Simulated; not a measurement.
# Na_Ca (+1) in a 54-atom cell of CaO (Fm-3m)

Aim: the structure, spin and electronic states of Na_Ca in CaO (Fm-3m) with charge +1. The model is a cell of 54 host atoms with 1 Ca taken out and 1 Na put in.

Calculated with an electronic-structure code; plane-wave PAW DFT, r2SCAN; relaxation and single points of a defect supercell at fixed charge in a uniform background.

## (1) Set-up

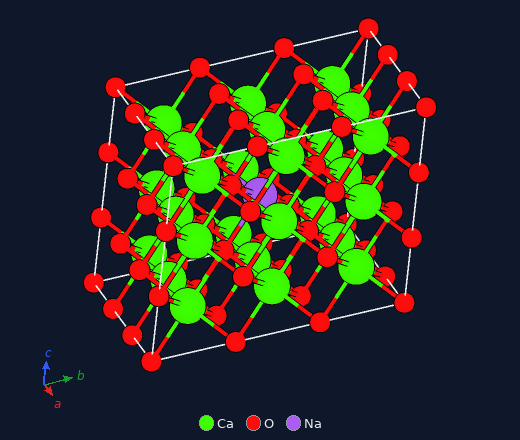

The cell as given, slightly off an axis (calcium green, oxygen red, sodium purple). Bonds to atoms that aren't drawn are left out. Some periodic images of atoms are drawn too.

The cell holds 54 atoms: 26 Ca, 27 O and 1 Na. Cell: a = 10.173 Å, b = 10.173 Å, c = 10.173 Å, α = 60.0°, β = 60.0°, γ = 60.0°. It derives from CaO (space group Fm-3m). Nearest the centre at fractional (0.667, 0.667, 0.333): Na51 at 0.00 Å, O28 at 2.40 Å, O44 at 2.40 Å, O32 at 2.40 Å, O34 at 2.40 Å, O46 at 2.40 Å, O50 at 2.40 Å, Ca21 at 3.39 Å. The cell carries charge +1.

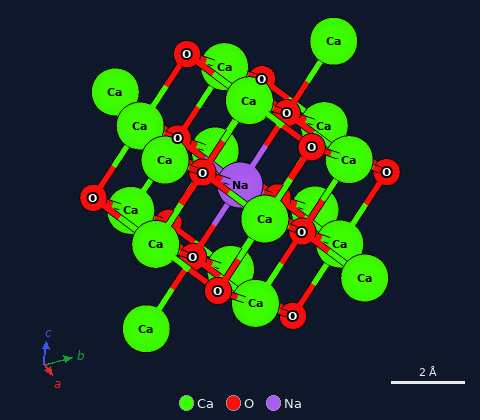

The atoms within 5 Å of the centre.

Known beforehand: the electronic dielectric constant, 3.85, and the static one, 16.67, computed on the host (DFPT, PBEsol, on the r2SCAN cell), and a cell off the functional's own equilibrium shifts the ionic part.

The cell's shortest repeat is 10.2 Å.

## (2) Geometry, r2SCAN

Each atom starts 0.05 Å or so off its site in a random direction: a symmetric start keeps its symmetry, and would miss off-centre moves and Jahn–Teller distortions. Forces are taken at one point at (¼, ¼, ¼). The cell holds 1 electron fewer than the neutral one, with a uniform background that keeps it neutral on the whole.

A first try with fixed occupations did not converge (80 cycles in all, 73 s). This run has a Fermi–Dirac width of 0.01 eV.

Contents of qp1.relax_smeared/input.yaml:

```yaml
crystal:
  lattice:
    - [0.0, 7.19307716, 7.19307716]
    - [7.19307716, 0.0, 7.19307716]
    - [7.19307716, 7.19307716, 0.0]
  atoms:
    - { symbol: Ca, position: [0.0, 0.0, 0.0] }
    - { symbol: O, position: [0.16666667, 0.16666667, 0.16666667] }
    - { symbol: Ca, position: [0.0, 0.0, 0.33333333] }
    - { symbol: O, position: [0.16666667, 0.16666667, 0.5] }
    - { symbol: Ca, position: [0.0, 0.0, 0.66666667] }
    - { symbol: O, position: [0.16666667, 0.16666667, 0.83333333] }
    - { symbol: Ca, position: [0.0, 0.33333333, 0.0] }
    - { symbol: O, position: [0.16666667, 0.5, 0.16666667] }
    - { symbol: Ca, position: [0.0, 0.33333333, 0.33333333] }
    - { symbol: O, position: [0.16666667, 0.5, 0.5] }
    - { symbol: Ca, position: [0.0, 0.33333333, 0.66666667] }
    - { symbol: O, position: [0.16666667, 0.5, 0.83333333] }
    - { symbol: Ca, position: [0.0, 0.66666667, 0.0] }
    - { symbol: O, position: [0.16666667, 0.83333333, 0.16666667] }
    - { symbol: Ca, position: [0.0, 0.66666667, 0.33333333] }
    - { symbol: O, position: [0.16666667, 0.83333333, 0.5] }
    - { symbol: Ca, position: [0.0, 0.66666667, 0.66666667] }
    - { symbol: O, position: [0.16666667, 0.83333333, 0.83333333] }
    - { symbol: Ca, position: [0.33333333, 0.0, 0.0] }
    - { symbol: O, position: [0.5, 0.16666667, 0.16666667] }
    - { symbol: Ca, position: [0.33333333, 0.0, 0.33333333] }
    - { symbol: O, position: [0.5, 0.16666667, 0.5] }
    - { symbol: Ca, position: [0.33333333, 0.0, 0.66666667] }
    - { symbol: O, position: [0.5, 0.16666667, 0.83333333] }
    - { symbol: Ca, position: [0.33333333, 0.33333333, 0.0] }
    - { symbol: O, position: [0.5, 0.5, 0.16666667] }
    - { symbol: Ca, position: [0.33333333, 0.33333333, 0.33333333] }
    - { symbol: O, position: [0.5, 0.5, 0.5] }
    - { symbol: Ca, position: [0.33333333, 0.33333333, 0.66666667] }
    - { symbol: O, position: [0.5, 0.5, 0.83333333] }
    - { symbol: Ca, position: [0.33333333, 0.66666667, 0.0] }
    - { symbol: O, position: [0.5, 0.83333333, 0.16666667] }
    - { symbol: Ca, position: [0.33333333, 0.66666667, 0.33333333] }
    - { symbol: O, position: [0.5, 0.83333333, 0.5] }
    - { symbol: Ca, position: [0.33333333, 0.66666667, 0.66666667] }
    - { symbol: O, position: [0.5, 0.83333333, 0.83333333] }
    - { symbol: Ca, position: [0.66666667, 0.0, 0.0] }
    - { symbol: O, position: [0.83333333, 0.16666667, 0.16666667] }
    - { symbol: Ca, position: [0.66666667, 0.0, 0.33333333] }
    - { symbol: O, position: [0.83333333, 0.16666667, 0.5] }
    - { symbol: Ca, position: [0.66666667, 0.0, 0.66666667] }
    - { symbol: O, position: [0.83333333, 0.16666667, 0.83333333] }
    - { symbol: Ca, position: [0.66666667, 0.33333333, 0.0] }
    - { symbol: O, position: [0.83333333, 0.5, 0.16666667] }
    - { symbol: Ca, position: [0.66666667, 0.33333333, 0.33333333] }
    - { symbol: O, position: [0.83333333, 0.5, 0.5] }
    - { symbol: Ca, position: [0.66666667, 0.33333333, 0.66666667] }
    - { symbol: O, position: [0.83333333, 0.5, 0.83333333] }
    - { symbol: Ca, position: [0.66666667, 0.66666667, 0.0] }
    - { symbol: O, position: [0.83333333, 0.83333333, 0.16666667] }
    - { symbol: Na, position: [0.66666667, 0.66666667, 0.33333333] }
    - { symbol: O, position: [0.83333333, 0.83333333, 0.5] }
    - { symbol: Ca, position: [0.66666667, 0.66666667, 0.66666667] }
    - { symbol: O, position: [0.83333333, 0.83333333, 0.83333333] }
  host:
    repeats: [3, 3, 3]
    atoms:
      - { symbol: Ca, position: [0.0, 0.0, 0.0] }
      - { symbol: O, position: [0.5, 0.5, 0.5] }
total_charge: 1
basis:
  ecutwfc: 500
  xc_grid: 2
hamiltonian:
  xc: r2scan
  pseudopotentials: { kind: paw, paw: { folder: soft_1 } }
kpoints:
  mp_grid: { grid: [1, 1, 1], shift: [0.25, 0.25, 0.25] }
scf:
  occupations: { method: fermi_dirac, width: 0.01 }
  max_iter: 80
output:
  forces: true
  charged_corrections:
    epsilon: 3.85
    static_epsilon: 16.67
    defect_position: [0.666667, 0.666667, 0.333333]
relax:
  f_tol: 0.02
  max_steps: 80
  random_displacement: { amplitude: 0.05, seed: 2960 }
checkpoint:
  write: "../qp1.relax_smeared.run"
  compress: false
  write_wavefunctions: true
  write_every: 100000
```

The run is started by

```
> dft run input.yaml --threads 8 --pin off --max-ram 15073MiB --backend cpu --events-out ev --progress --plain --runs-dir out
```

Numbers of over 12 decimals in the logs are rounded to 6 here.

The log of the run:

```text
[... repeated set-up lines and file paths are left out, and long positions are rounded to six places ...]
Engine: dft, aarch64-unknown-linux-gnu
Pseudopotentials: kind: paw
Pseudopotential: Ca, paw, valence charge 10, recommended cutoff 500 eV (meta_gga), soft_1/Ca.paw
Pseudopotential: O, paw, valence charge 6, recommended cutoff 500 eV (meta_gga), soft_1/O.paw
Pseudopotential: Na, paw, valence charge 9, recommended cutoff 500 eV (meta_gga), soft_1/Na.paw
Functional definition: r2SCAN
  parameter k0 = 0.174
  parameter k1 = 0.065
  parameter a1 = 4.9479
  exchange = r2scan_x(k0 = k0, k1 = k1, a1 = a1)
  correlation = r2scan_c
Crystal: 54 atoms, lattice volume = 744.345 Å³
Basis set: ecut = 500 eV, 18883 PW (Γ), exchange–correlation on 150×150×150 points (8 copies of the dense FFT grid, shifted against one another)
Bands: 269, of which v1, the nominal top of the filled ones, is band 215 counted from 1 (214 counted from 0)
Symmetry: 1 space group operations
k-points: 1
Non-local potential: Ca, projectors of the file, l = 0: 3, l = 1: 2, l = 2: 2
Non-local potential: O, projectors of the file, l = 0: 2, l = 1: 2, l = 2: 1
Non-local potential: Na, projectors of the file, l = 0: 3, l = 1: 2, l = 2: 1
PAW form: soft (Blöchl's): semilocal exchange-correlation on the pseudo side does not see the compensation charge
PAW frozen core: Ca, regenerated for the run's functional (the file was generated under x = pbe(κ = 0.804, μ = 0.219515), c = pbe(β = 0.066725))
PAW frozen core: O, regenerated for the run's functional (the file was generated under x = pbe(κ = 0.804, μ = 0.219515), c = pbe(β = 0.066725))
PAW frozen core: Na, regenerated for the run's functional (the file was generated under x = pbe(κ = 0.804, μ = 0.219515), c = pbe(β = 0.066725))
PAW one-centre angular grid: Ca, 302 points (default); XC on 160 Gauss nodes
PAW one-centre angular grid: O, 302 points (default); XC on 160 Gauss nodes
PAW one-centre angular grid: Na, 302 points (default); XC on 317 of its mesh's 2451 points in the sphere
Initial density: superposition of atomic densities (chi_scale 0.1, normalization cell, long waves kept (reshape's long-wave potential 0.10 eV rms))
Initial wavefunctions: pseudopotential atomic-orbital guess
Functional: x = r2scan, c = r2scan; τ floored in thin density (d = 2e-4 eV/Å³)
SCF iter   1: F=—  HF=-64314.736739 eV  |F-HF|=—  |Δ(HF+E_count)|=         —  Δρ=9.12e-2  dr2=5.87e1  dr2_τ=1.39e0  ethr=3.10e-3  ⟨swp⟩=6.0  Hψ=1044  notcnv=0  defer=43
preconditioner: auto → Resta (q_TF=auto, 2.490 Å⁻¹)  ε∞=3.2  [insulator: Δε(μ)=0.072 eV  Ē_g=17.930 eV  σ=0.010 eV  W_gap=0.95  n_scr=180 (ndim 8)  ℏωp=26.4 eV  f_vac=0.000  D(μ)=10.45/eV (n_scr^D=58)  ε∞_Penn≈3.2]
SCF iter   2: F=—  HF=-64309.501431 eV  |F-HF|=—  |Δ(HF+E_count)|=    5.24e0  Δρ=4.55e-2  dr2=1.71e1  dr2_τ=2.19e0  ethr=3.10e-3  ⟨swp⟩=3.0  Hψ=535  notcnv=0  defer=47
SCF iter   3: F=—  HF=-64307.892092 eV  |F-HF|=—  |Δ(HF+E_count)|=    1.61e0  Δρ=2.38e-2  dr2=5.22e0  dr2_τ=2.33e-1  ethr=3.10e-3  ⟨swp⟩=2.0  Hψ=336  notcnv=0  defer=47
SCF iter   4: F=—  HF=-64309.212975 eV  |F-HF|=—  |Δ(HF+E_count)|=    1.32e0  Δρ=3.72e-2  dr2=1.34e1  dr2_τ=7.17e-1  ethr=1.21e-3  ⟨swp⟩=2.0  Hψ=400  notcnv=0  defer=47  recentre
SCF iter   5: F=—  HF=-64308.996789 eV  |F-HF|=—  |Δ(HF+E_count)|=   2.16e-1  Δρ=3.14e-2  dr2=9.08e0  dr2_τ=3.58e-1  ethr=1.21e-3  ⟨swp⟩=2.0  Hψ=336  notcnv=0  defer=47
SCF iter   6: F=—  HF=-64308.963339 eV  |F-HF|=—  |Δ(HF+E_count)|=   3.34e-2  Δρ=1.66e-2  dr2=2.23e0  dr2_τ=2.02e-1  ethr=1.21e-3  ⟨swp⟩=2.0  Hψ=424  notcnv=0  defer=47
SCF iter   7: F=—  HF=-64308.749074 eV  |F-HF|=—  |Δ(HF+E_count)|=   2.14e-1  Δρ=8.29e-3  dr2=6.48e-1  dr2_τ=1.74e-2  ethr=5.18e-4  ⟨swp⟩=2.0  Hψ=335  notcnv=0  defer=47
SCF iter   8: F=—  HF=-64308.719283 eV  |F-HF|=—  |Δ(HF+E_count)|=   2.98e-2  Δρ=6.28e-3  dr2=4.15e-1  dr2_τ=1.71e-2  ethr=1.51e-4  ⟨swp⟩=2.0  Hψ=245  notcnv=0  defer=47
SCF iter   9: F=—  HF=-64308.696881 eV  |F-HF|=—  |Δ(HF+E_count)|=   2.24e-2  Δρ=3.05e-3  dr2=1.28e-1  dr2_τ=3.04e-3  ethr=9.66e-5  ⟨swp⟩=2.0  Hψ=233  notcnv=0  defer=47
SCF iter  10: F=—  HF=-64308.687570 eV  |F-HF|=—  |Δ(HF+E_count)|=   9.31e-3  Δρ=2.05e-3  dr2=3.01e-2  dr2_τ=2.33e-3  ethr=2.98e-5  ⟨swp⟩=3.0  Hψ=318  notcnv=0  defer=47
SCF iter  11: F=—  HF=-64308.685107 eV  |F-HF|=—  |Δ(HF+E_count)|=   2.46e-3  Δρ=8.67e-4  dr2=1.25e-2  dr2_τ=5.23e-4  ethr=7.00e-6  ⟨swp⟩=2.0  Hψ=404  notcnv=0  defer=47
SCF iter  12: F=—  HF=-64308.684631 eV  |F-HF|=—  |Δ(HF+E_count)|=   4.76e-4  Δρ=6.77e-4  dr2=8.31e-3  dr2_τ=1.46e-4  ethr=2.90e-6  ⟨swp⟩=1.0  Hψ=222  notcnv=0  defer=47
SCF iter  13: F=—  HF=-64308.685547 eV  |F-HF|=—  |Δ(HF+E_count)|=   9.15e-4  Δρ=4.40e-4  dr2=2.78e-3  dr2_τ=1.28e-4  ethr=1.93e-6  ⟨swp⟩=2.0  Hψ=226  notcnv=0  defer=47
SCF iter  14: F=—  HF=-64308.685272 eV  |F-HF|=—  |Δ(HF+E_count)|=   2.75e-4  Δρ=1.80e-4  dr2=3.72e-4  dr2_τ=1.82e-5  ethr=6.45e-7  ⟨swp⟩=2.0  Hψ=232  notcnv=0  defer=47
SCF iter  15: F=—  HF=-64308.685269 eV  |F-HF|=—  |Δ(HF+E_count)|=   2.94e-6  Δρ=2.14e-4  dr2=5.47e-4  dr2_τ=2.36e-5  ethr=8.65e-8  ⟨swp⟩=2.0  Hψ=310  notcnv=0  defer=47
SCF iter  16: F=—  HF=-64308.685243 eV  |F-HF|=—  |Δ(HF+E_count)|=   2.64e-5  Δρ=9.70e-5  dr2=1.36e-4  dr2_τ=3.73e-6  ethr=8.65e-8  ⟨swp⟩=1.0  Hψ=222  notcnv=0  defer=47
SCF iter  17: F=—  HF=-64308.685234 eV  |F-HF|=—  |Δ(HF+E_count)|=   9.03e-6  Δρ=6.18e-5  dr2=5.66e-5  dr2_τ=2.88e-6  ethr=3.17e-8  ⟨swp⟩=2.0  Hψ=235  notcnv=0  defer=47
SCF iter  18: F=—  HF=-64308.685230 eV  |F-HF|=—  |Δ(HF+E_count)|=   4.29e-6  Δρ=3.74e-5  dr2=1.85e-5  dr2_τ=8.12e-7  ethr=1.32e-8  ⟨swp⟩=2.0  Hψ=233  notcnv=0  defer=47
SCF iter  19: F=-64308.685224 eV  HF=-64308.685228 eV  |F-HF|=3.83e-6  |Δ(HF+E_count)|=   1.37e-6  Δρ=1.94e-5  dr2=5.55e-6  dr2_τ=2.63e-7  ethr=2.33e-9  ⟨swp⟩=3.0  Hψ=705  notcnv=0
SCF 1 converged in 19 iterations: F = -64308.685224 eV  dr2 = 5.55e-6
  greatest PAW one-centre occupation: 1.002 electrons in one spin orbital (limit 2), on the Na atom at site 50 (counted from 0), in its partial waves of l = 0
relax step   1: F+E_penalty+E_count = -64308.68522439 eV  Δ(F+E_penalty+E_count) = +0.000e0 eV  max|allowed force component| = 8.891e-1 eV/Å  Δτ_max = 0.0000 Å  (19 SCF iters, dr2 threshold 1.00e-5 eV, accepted)
[... the SCF cycles and remarks between the steps are left out from here to the last step ...]
relax step   2: F+E_penalty+E_count = -64308.80355744 eV  Δ(F+E_penalty+E_count) = -1.183e-1 eV  max|allowed force component| = 8.884e-1 eV/Å  Δτ_max = 0.1768 Å  (13 SCF iters, dr2 threshold 4.94e-5 eV, accepted)
relax step   3: F+E_penalty+E_count = -64309.49881786 eV  Δ(F+E_penalty+E_count) = -6.953e-1 eV  max|allowed force component| = 4.875e-2 eV/Å  Δτ_max = 0.0920 Å  (12 SCF iters, dr2 threshold 4.93e-5 eV, accepted)
SCF iter   1: F=—  HF=-64309.496460 eV  |F-HF|=—  |Δ(HF+E_count)|=         —  Δρ=6.19e-4  dr2=3.47e-3  dr2_τ=2.04e-2  ethr=1.43e-5  ⟨swp⟩=5.0  Hψ=620  notcnv=0  defer=47
SCF iter   2: F=—  HF=-64309.499286 eV  |F-HF|=—  |Δ(HF+E_count)|=   2.83e-3  Δρ=3.33e-4  dr2=7.73e-4  dr2_τ=1.10e-4  ethr=8.08e-7  ⟨swp⟩=2.0  Hψ=532  notcnv=0  defer=47
SCF iter   3: F=—  HF=-64309.499219 eV  |F-HF|=—  |Δ(HF+E_count)|=   6.67e-5  Δρ=1.84e-4  dr2=4.95e-4  dr2_τ=2.57e-5  ethr=1.80e-7  ⟨swp⟩=2.0  Hψ=310  notcnv=0  defer=47
SCF iter   4: F=—  HF=-64309.499157 eV  |F-HF|=—  |Δ(HF+E_count)|=   6.22e-5  Δρ=9.03e-5  dr2=1.09e-4  dr2_τ=9.15e-6  ethr=1.15e-7  ⟨swp⟩=3.0  Hψ=439  notcnv=0  defer=47
SCF iter   5: F=—  HF=-64309.499144 eV  |F-HF|=—  |Δ(HF+E_count)|=   1.36e-5  Δρ=4.72e-5  dr2=3.42e-5  dr2_τ=1.84e-6  ethr=2.53e-8  ⟨swp⟩=2.0  Hψ=329  notcnv=0  defer=47
SCF iter   6: F=—  HF=-64309.500563 eV  |F-HF|=—  |Δ(HF+E_count)|=   1.42e-3  Δρ=3.77e-5  dr2=1.82e-5  dr2_τ=1.05e-6  ethr=7.95e-9  ⟨swp⟩=2.0  Hψ=308  notcnv=0  defer=47
SCF iter   7: F=—  HF=-64309.500561 eV  |F-HF|=—  |Δ(HF+E_count)|=   1.51e-6  Δρ=1.70e-5  dr2=5.18e-6  dr2_τ=2.15e-7  ethr=4.23e-9  ⟨swp⟩=2.0  Hψ=309  notcnv=0  defer=47
SCF iter   8: F=—  HF=-64309.500561 eV  |F-HF|=—  |Δ(HF+E_count)|=   1.55e-7  Δρ=1.21e-5  dr2=2.35e-6  dr2_τ=1.10e-7  ethr=1.20e-9  ⟨swp⟩=2.0  Hψ=288  notcnv=0  defer=47
SCF iter   9: F=—  HF=-64309.500561 eV  |F-HF|=—  |Δ(HF+E_count)|=   2.25e-7  Δρ=6.98e-6  dr2=7.40e-7  dr2_τ=3.70e-8  ethr=5.47e-10  ⟨swp⟩=2.0  Hψ=288  notcnv=0  defer=47
SCF iter  10: F=—  HF=-64309.500561 eV  |F-HF|=—  |Δ(HF+E_count)|=   6.23e-8  Δρ=3.71e-6  dr2=2.27e-7  dr2_τ=1.00e-8  ethr=1.72e-10  ⟨swp⟩=2.0  Hψ=302  notcnv=0  defer=47
SCF iter  11: F=-64309.500561 eV  HF=-64309.500561 eV  |F-HF|=6.31e-8  |Δ(HF+E_count)|=   1.32e-8  Δρ=2.66e-6  dr2=8.56e-8  dr2_τ=5.91e-9  ethr=2.33e-11  ⟨swp⟩=3.0  Hψ=705  notcnv=0
SCF 4 converged in 11 iterations: F = -64309.500561 eV  dr2 = 8.56e-8
relax step   4: F+E_penalty+E_count = -64309.50056050 eV  Δ(F+E_penalty+E_count) = -1.743e-3 eV  max|allowed force component| = 3.945e-3 eV/Å  Δτ_max = 0.0061 Å  (11 SCF iters, accepted)
NSCF: frozen V_eff on 1 k-points
the band table was solved once a step of the walk had ended and its energy, with any forces and stress, was formed, with the checks that follow a solve (1150 applications of the Hamiltonian). They found nothing against the state; [...]
iter 1 solved again at ethr=2.00e-11 eV; its pass at ethr=3.10e-3 eV (dr2=8.59e-8 eV) is discarded
SCF iter   1: F=—  HF=-64309.500561 eV  |F-HF|=—  |Δ(HF+E_count)|=         —  Δρ=2.66e-6  dr2=8.57e-8  dr2_τ=5.91e-9  ethr=2.00e-11  ⟨swp⟩=1.0  Hψ=749  notcnv=0
SCF iter   2: F=-64309.500561 eV  HF=-64309.500561 eV  |F-HF|=3.00e-8  |Δ(HF+E_count)|=   4.01e-9  Δρ=1.45e-6  dr2=4.11e-8  dr2_τ=2.59e-9  ethr=1.99e-11  ⟨swp⟩=3.0  Hψ=593  notcnv=0
SCF 5 converged in 2 iterations: F = -64309.500561 eV  dr2 = 4.11e-8
NSCF: frozen V_eff on 1 k-points
the band table was solved once a step of the walk had ended and its energy, with any forces and stress, was formed, with the checks that follow a solve (886 applications of the Hamiltonian). They found nothing against the state; [...]
SCF converged after 2 iterations
Free energy (F): -64309.500561 eV
Harris-Foulkes:  -64309.500561 eV  (|F-HF|=3.00e-8)
Internal energy: -64309.472834 eV  (E = F + TS)
E sigma→0 (E₀):  -64309.486697 eV
Entropy (-TS):   -0.027726 eV (-0.513 meV/atom)
Fermi energy:    7.079256 eV
--- Per-component energies (eV) ---
  E_band       = -3193.753923
  E_kinetic    = 11358.686367
  E_local      = -24781.374556  (includes V_loc(G=0)·N_el)
  E_nonlocal   = 4004.681852
  E_hartree    = 8218.954896
  E_xc         = -5298.870722
  E_vxc        = -7550.225043  (∫ρ·V_xc dr)
  E_paw        = -27389.983901  (= ΣΔE_a)
  E_vpaw       = -3129.952703  (= ΣTr[D̂ρ^β])
  E_aug_tail   = 0.007281  (compensation charges beyond the density's cutoff)
  E_vtau       = 466.512944  (kinetic-family band-sum trace: ∫τ·v_τ [+ j·A + Jᵃ·Aᵃ] dr)
  E_ewald      = -30414.948071
  E_core_change = -6.625982  (= ΣΔE_core)
  E_smearing   = -0.027726  (= −TS)
  E_closure    = -0.000000  (closes the sum)
  E_deformation_potential = 19.044072  (in the stress; not in F)
  Σ components = -64309.500561   (vs F -64309.500561, Δ=0.00e0)
--- Forces (eV/Å), atoms counted from 1 ---
  atom   1  Ca    -0.00186309     0.00044417     0.00034285
  atom   2  O     -0.00144502     0.00109497    -0.00090881
  [... 25 atoms left out ...]
  atom  28  O     -0.00517907     0.00020648    -0.00046355
  [... 3 atoms left out ...]
  atom  32  O      0.00076494     0.00052438    -0.00163286
  atom  33  Ca    -0.00004760     0.00051252     0.00034688
  atom  34  O     -0.00031750    -0.00049629     0.00323073
  atom  35  Ca     0.00027176     0.00209323     0.00117512
  [... 8 atoms left out ...]
  atom  44  O     -0.00210848     0.00256309    -0.00334972
  atom  45  Ca    -0.00250447     0.00060595     0.00098197
  atom  46  O     -0.00252161     0.00074981     0.00031105
  [... 3 atoms left out ...]
  atom  50  O      0.00159838     0.00223858    -0.00000978
  atom  51  Na    -0.00001762     0.00006276    -0.00043119
  [... 3 atoms left out ...]
  max |Σ_I F_I| component: 6.75e-2 eV/Å
--- Charged-cell corrections in eV (Makov–Payne, q = +1.000 e, ε = 16.670) ---
  F (periodic)     = -64309.500561  (uncorrected; the corrections below are reported, never added to it)
  E_corr1          = +0.137647  (monopole, q²α_M/2εL)
  F Makov-Payne    = -64309.362913  (F + E_corr1; no measured alignment; for a localised charge, not one spread in a band: unchecked)
  no potential alignment in this run, which stands beside a crystal: run the host's input off dft write-host-input, and read the two finished runs by dft place-levels (neither reads a slab, a wire or a sheet, whose cell leaves a vacuum)
--- Band table (eV) ---
  k-point 0: bands = ["-43.9796", "-31.7796", "-31.7514", "-31.7253", [... 261 left out ...] "15.6940", "15.6941", "15.7277", "15.7278"]
--- Relaxed structure (4 steps of the walk, 4 accepted, 0 SCFs on fresh bases) ---
  F+E_penalty+E_count = -64309.50056050 eV   max|allowed force component| = 3.945e-3 eV/Å
  atoms:
    - { symbol: Ca, position: [0.001143, -0.000856, -0.000384] }
    - { symbol: O, position: [0.167718, 0.165770, 0.166532] }
    [... 25 atoms left out ...]
    - { symbol: O, position: [0.495242, 0.493408, 0.505380] }
    [... 3 atoms left out ...]
    - { symbol: O, position: [0.495280, 0.838028, 0.160639] }
    - { symbol: Ca, position: [0.337308, 0.665710, 0.333048] }
    - { symbol: O, position: [0.495365, 0.838131, 0.505531] }
    - { symbol: Ca, position: [0.337336, 0.665727, 0.663441] }
    [... 8 atoms left out ...]
    - { symbol: O, position: [0.839907, 0.493428, 0.160665] }
    - { symbol: Ca, position: [0.667683, 0.335334, 0.333104] }
    - { symbol: O, position: [0.840026, 0.493517, 0.505479] }
    [... 3 atoms left out ...]
    - { symbol: O, position: [0.840060, 0.838123, 0.160795] }
    - { symbol: Na, position: [0.667594, 0.665838, 0.333082] }
    [... 3 atoms left out ...]
```

Run time: 98 s. Hardware: 8 threads of Arm Neoverse N1, shared host; peak memory 2 GiB.

[end of part 1 of 2]

[Logs are printed without paths, hosts, clocks, repeated set-up lines and the standing remarks that a program may print on its own settings, such as how far it seeks lower states.]

[Hosts, paths, dates, database ids (printed as entryN), source tags and the programs' standing remarks are cut or masked in the printed files.]

[A defect's name tells the site on which it was built; relaxed atoms can leave that site.]

[For some hosts the program warned that the k-mesh of the response run may be too coarse for force constants and the static dielectric constant; such warnings are not shown here.]
